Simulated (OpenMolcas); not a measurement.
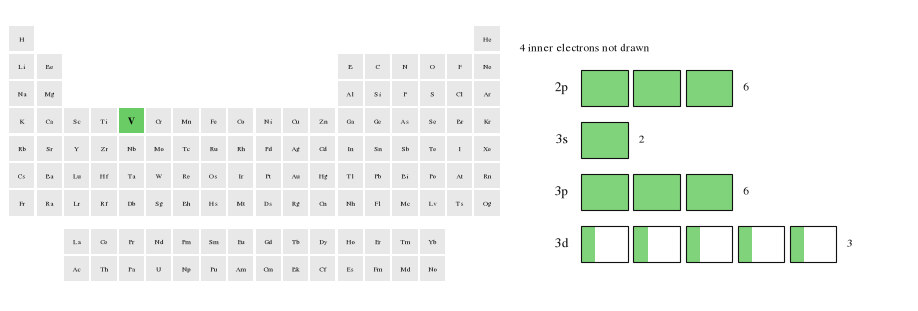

Figure 1. Left, the place of vanadium in the periodic table; right, the outer shells of the leading configuration of the lowest level: a box for each of the 2l + 1 orbitals, shaded by the share of the shell that is filled, with the electron count at the right.

# V²⁺: multiconfigurational calculation (part 1 of 2)

V²⁺, among 6 point charges of −2 e at 1.92 Å, octahedron (Oh), whose field is part of the energies. Computed at this level: state-averaged CASSCF, active space 3 electrons in the shell 3d, basis ANO-RCC-VDZP, DKH2 scalar Hamiltonian, spin-orbit coupling by RASSI with atomic mean-field integrals (OpenMolcas).

**Key numbers**

- outcome: converged
- energy of the lowest spin-free term: −954.11639 hartree
- energy of the lowest spin-orbit level: −954.11642 hartree
- largest spread among components of a term: 0.0 cm⁻¹
- hardware: 1 thread of AMD EPYC (Zen 3), 192 GiB of memory available, shared host
- wall time: 18 s
- peak memory: 0.35 GiB

**Notes**

Without dynamic correlation the splittings between terms come out too large, often by 20 to 50 %. Caveats: point charges lack covalency, field too small at true ligand charges.

**Input file**
```
&GATEWAY
Coord
1

V 0.0 0.0 0.0
Basis=ANO-RCC-VDZP
Group=XYZ
NoMove
AngMom=0.0 0.0 0.0
AMFI
XField
3 Angstrom 0
1.920000 0.000000 0.000000 -2.000000
0.000000 1.920000 0.000000 -2.000000
0.000000 0.000000 1.920000 -2.000000
&SEWARD
&RASSCF
FileOrb=start.orb
Symmetry=1
Spin=4
nActEl=3 0 0
Inactive=3 6
Ras2=5 0
CIRoot=10 10 1
SDav=10
CIMx=300
Iter=120 100
PrWF=0.3
OrbListing=Nothing
MaxOrb=0
SupSym
1
10 4 5 6 7 8 11 12 13 14 15
0
>>> COPY $Project.JobIph JOB001
&RASSCF
FileOrb=start.orb
Symmetry=1
Spin=2
nActEl=3 0 0
Inactive=3 6
Ras2=5 0
CIRoot=40 40 1
SDav=40
CIMx=300
Iter=120 100
PrWF=0.3
OrbListing=Nothing
MaxOrb=0
SupSym
1
10 4 5 6 7 8 11 12 13 14 15
0
>>> COPY $Project.JobIph JOB002
&RASSI
NrOfJobIphs=2 10 40
1 2 3 4 5 6 7 8 9 10
1 2 3 4 5 6 7 8 9 10 11 12 13 14 15 16 17 18 19 20 21 22 23 24 25 26 27
28 29 30 31 32 33 34 35 36 37 38 39 40
IphNames
JOB001
JOB002
EJob
SpinOrbit
DIPRint=1.0
SOCoupling=1000.0
Subsets=2
Property=9
'ANGMOM' 1 'ANGMOM' 2 'ANGMOM' 3 'MLTPL  1' 1 'MLTPL  1' 2 'MLTPL  1' 3
'AMFI' 1 'AMFI' 2 'AMFI' 3
SOProperty=3
'ANGMOM' 1 'ANGMOM' 2 'ANGMOM' 3
```

The file start.orb holds starting orbitals from an earlier step. A driver script formed the levels outside the program, from RASSI's spin-orbit matrix and the active-space energies, averaged over the components of each term or state.

Command:
```bash
OMP_NUM_THREADS=1 MOLCAS_MEM=1689 MOLCAS_PROJECT=a pymolcas a.inp > a.log  # once for each step of the input, in one work folder
```

**Output (extracts)**
```
--- SEWARD ---
Basis set label: V.ANO-RCC...5S4P2D1F.

      Electronic valence basis set:
      ------------------
      Associated Effective Charge  23.000000 au
      Associated Actual Charge     23.000000 au
      Nuclear Model: Point charge

      Shell  nPrim  nBasis  Cartesian Spherical Contaminant
         s      21       5        X
         p      15       4        X
         d      10       2                 X
         f       6       1                 X
                  Relativistic Douglas-Kroll-Hess integrals:
                    - DKH order of Hamiltonian: 2
                    - DKH order of Properties : 0
                  Atomic mean-field integrals
--- RASSCF ---
Wave function specifications:
      -----------------------------

      Number of closed shell electrons          18
      Number of electrons in active shells       3
      Max number of holes in RAS1 space          0
      Max nr of electrons in RAS3 space          0
      Number of inactive orbitals                9
      Number of active orbitals                  5
      Number of secondary orbitals              20
      Spin quantum number                      1.5
      State symmetry                             1
Orbital specifications:
      -----------------------

      Symmetry species                           1   2
                                                ag  au
      Frozen orbitals                            0   0
      Inactive orbitals                          3   6
      Active orbitals                            5   0
      RAS1 orbitals                              0   0
      RAS2 orbitals                              5   0
      RAS3 orbitals                              0   0
      Secondary orbitals                         7  13
      Deleted orbitals                           0   0
      Number of basis functions                 15  19
      Number of CSFs                            10
      Number of root(s) required                10
      Iter CI   SX   CI       RASSCF       Energy    max ROT     max BLB   max BLB  Level Ln srch  Step   QN
          iter iter root      energy       change     param      element    value   shift minimum  type update
 Nr of preliminary CI iterations:   1
        1   1    7    0  -954.00234106    0.00E+00  -1.88E-01*   5  11 2 -1.24E-01*  0.05   0.00    SX    NO
        2   1    6    0  -954.03037507   -2.80E-02*  9.85E-02    4  10 2  9.73E-02*  0.15   0.00    SX    NO
        3   1    6    0  -954.03606641   -5.69E-03* -5.82E-02    5  11 2 -6.61E-02*  0.05   0.00    SX    NO
        4   1    6    0  -954.03790397   -1.84E-03*  4.59E-02    4  10 2  4.81E-02*  0.11   0.00    SX    NO
        5   1    6    0  -954.03908509   -1.18E-03* -1.78E-02    5  11 2 -3.57E-02*  0.07   0.58    LS   YES
        6   1    5    0  -954.04038984   -1.30E-03* -1.10E-03    5  11 2 -2.97E-03*  0.08   1.08    QN   YES
        7   1    4    0  -954.04039702   -7.18E-06*  5.49E-05    4  10 2 -1.25E-04*  0.08   1.02    QN   YES
        8   1    3    0  -954.04039704   -1.65E-08*  2.07E-05    4  10 2 -1.70E-05   0.08   1.24    QN   YES
        9   1    2    0  -954.04039704   -8.03E-10   4.04E-07    4  10 2  5.65E-07   0.08   1.01    QN   YES
      Convergence after  9 iterations
       10   1    2    0  -954.04039704    6.82E-13   4.04E-07    6   9 2  1.01E-07   0.08   1.01    QN   YES
      Natural orbitals and occupation numbers for root  1
      sym 1:   1.000000   1.000000   0.000000   1.000000   0.000000
      Natural orbitals and occupation numbers for root  2
      sym 1:   0.000039   1.000000   0.000039   0.999961   0.999961
      Natural orbitals and occupation numbers for root  3
      sym 1:   1.000000   0.800404   0.800404   0.199596   0.199596
::    RASSCF root number  1 Total energy:   -954.11638824
::    RASSCF root number  2 Total energy:   -954.07077852
::    RASSCF root number  3 Total energy:   -954.07077852
::    RASSCF root number  4 Total energy:   -954.07077852
::    RASSCF root number  5 Total energy:   -954.03767442
::    RASSCF root number  6 Total energy:   -954.03767442
::    RASSCF root number  7 Total energy:   -954.03767442
::    RASSCF root number  8 Total energy:   -953.98740777
::    RASSCF root number  9 Total energy:   -953.98740777
::    RASSCF root number 10 Total energy:   -953.98740777
--- RASSCF ---
Wave function specifications:
      -----------------------------

      Number of closed shell electrons          18
      Number of electrons in active shells       3
      Max number of holes in RAS1 space          0
      Max nr of electrons in RAS3 space          0
      Number of inactive orbitals                9
      Number of active orbitals                  5
      Number of secondary orbitals              20
      Spin quantum number                      0.5
      State symmetry                             1
Orbital specifications:
      -----------------------

      Symmetry species                           1   2
                                                ag  au
      Frozen orbitals                            0   0
      Inactive orbitals                          3   6
      Active orbitals                            5   0
      RAS1 orbitals                              0   0
      RAS2 orbitals                              5   0
      RAS3 orbitals                              0   0
      Secondary orbitals                         7  13
      Deleted orbitals                           0   0
      Number of basis functions                 15  19
      Number of CSFs                            40
      Number of root(s) required                40
      Iter CI   SX   CI       RASSCF       Energy    max ROT     max BLB   max BLB  Level Ln srch  Step   QN
          iter iter root      energy       change     param      element    value   shift minimum  type update
 Nr of preliminary CI iterations:   1
        1   1    4    0  -953.94908519    0.00E+00   3.13E-02    6  13 1 -1.08E-02*  0.06   0.00    SX    NO
        2   1    6    0  -953.94984347   -7.58E-04*  2.18E-02    4  12 2 -2.46E-02*  0.04   0.00    SX    NO
        3   1    6    0  -953.94997343   -1.30E-04* -2.06E-02    4  12 2  1.68E-02*  0.06   0.00    SX    NO
        4   1    6    0  -953.95006659   -9.32E-05* -1.75E-02    4  12 2 -1.54E-02*  0.04   0.00    SX    NO
        5   1    6    0  -953.95012958   -6.30E-05*  7.91E-03    4  12 2  1.32E-02*  0.05   0.53    LS   YES
        6   1    4    0  -953.95033235   -2.03E-04*  2.92E-04    4  12 2  3.08E-04*  0.05   1.03    QN   YES
        7   1    3    0  -953.95033255   -2.03E-07*  7.95E-06    4  12 2 -1.98E-05   0.05   1.01    QN   YES
        8   1    3    0  -953.95033255   -4.57E-10   1.50E-06    4  12 2 -4.00E-06   0.05   1.23    QN   YES
      Convergence after  8 iterations
        9   1    3    0  -953.95033255   -1.66E-11   1.50E-06    4  12 2  3.66E-08   0.05   1.23    QN   YES
      Natural orbitals and occupation numbers for root  1
      sym 1:   0.974817   1.008858   0.011328   0.957633   0.047364
      Natural orbitals and occupation numbers for root  2
      sym 1:   0.952014   0.986054   0.047364   1.003239   0.011328
      Natural orbitals and occupation numbers for root  3
      sym 1:   1.002287   0.981471   0.027666   0.963732   0.024844
::    RASSCF root number  1 Total energy:   -954.04684678
::    RASSCF root number  2 Total energy:   -954.04684678
::    RASSCF root number  3 Total energy:   -954.04300335
::    RASSCF root number  4 Total energy:   -954.04300335
::    RASSCF root number  5 Total energy:   -954.04300335
::    RASSCF root number  6 Total energy:   -954.01930801
::    RASSCF root number  7 Total energy:   -954.01930801
::    RASSCF root number  8 Total energy:   -954.01930801
::    RASSCF root number  9 Total energy:   -954.01272178
::    RASSCF root number 10 Total energy:   -953.99630457
::    RASSCF root number 11 Total energy:   -953.99630457
::    RASSCF root number 12 Total energy:   -953.99630457
::    RASSCF root number 13 Total energy:   -953.99570205
::    RASSCF root number 14 Total energy:   -953.99570205
::    RASSCF root number 15 Total energy:   -953.99570205
::    RASSCF root number 16 Total energy:   -953.99006419
::    RASSCF root number 17 Total energy:   -953.99006419
::    RASSCF root number 18 Total energy:   -953.96774960
::    RASSCF root number 19 Total energy:   -953.96774960
::    RASSCF root number 20 Total energy:   -953.96774960
::    RASSCF root number 21 Total energy:   -953.94036635
::    RASSCF root number 22 Total energy:   -953.94036635
::    RASSCF root number 23 Total energy:   -953.94036635
::    RASSCF root number 24 Total energy:   -953.94032307
::    RASSCF root number 25 Total energy:   -953.94032307
::    RASSCF root number 26 Total energy:   -953.94032307
::    RASSCF root number 27 Total energy:   -953.93095279
::    RASSCF root number 28 Total energy:   -953.91941413
::    RASSCF root number 29 Total energy:   -953.91941413
::    RASSCF root number 30 Total energy:   -953.91941413
```

(Continued in part 2.)
